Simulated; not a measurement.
# Relaxation around Ga on the Ca site in CsCaBr₃

Ga on the Ca site in CsCaBr₃, a crystal with space group Pm3̄m: charge state +1, in a supercell of 40 atoms. The atoms were relaxed with PBEsol.

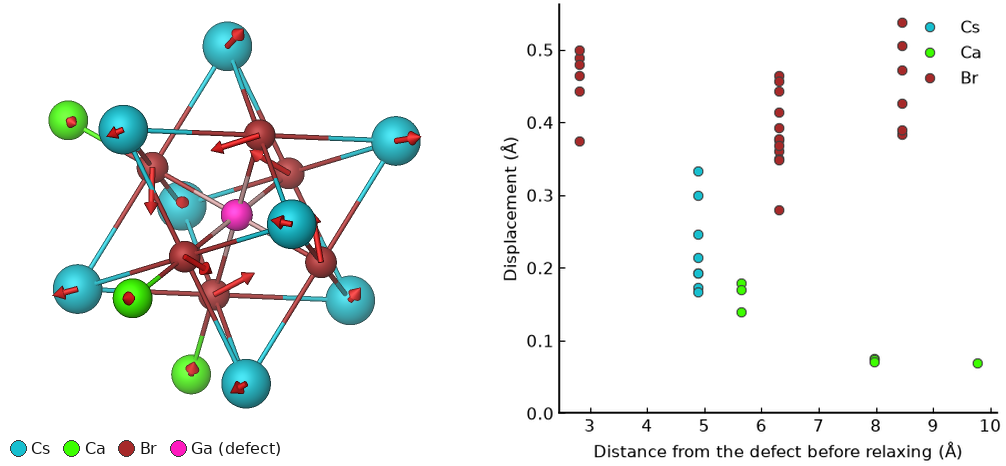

Left: the surroundings of the defect before relaxing, with arrows 3 times as long as the displacements. Right: how far each other atom moves.

The nearest neighbours of the Ga atom are six Br. Their distance from it shrinks from 2.82 to 2.58 Å on average. They don't all do so alike: afterwards they lie between 2.52 and 2.63 Å away. Most of their motion is sideways: the closest two of them approach each other from 3.99 to 3.62 Å. Ga itself leaves the site's centre by 0.12 Å. The largest displacement of another atom is 0.54 Å; beyond 5.6 Å, half the shortest distance between a defect and its periodic image, no atom moves by more than 0.54 Å.

The run (relaxation of atoms, PBEsol, Cs8Ca7GaBr24, 40 atoms, charge +1, k-mesh 1×1×1, cutoff 420 eV) took 3.5 min on 2 threads of Arm Neoverse V1, shared host.
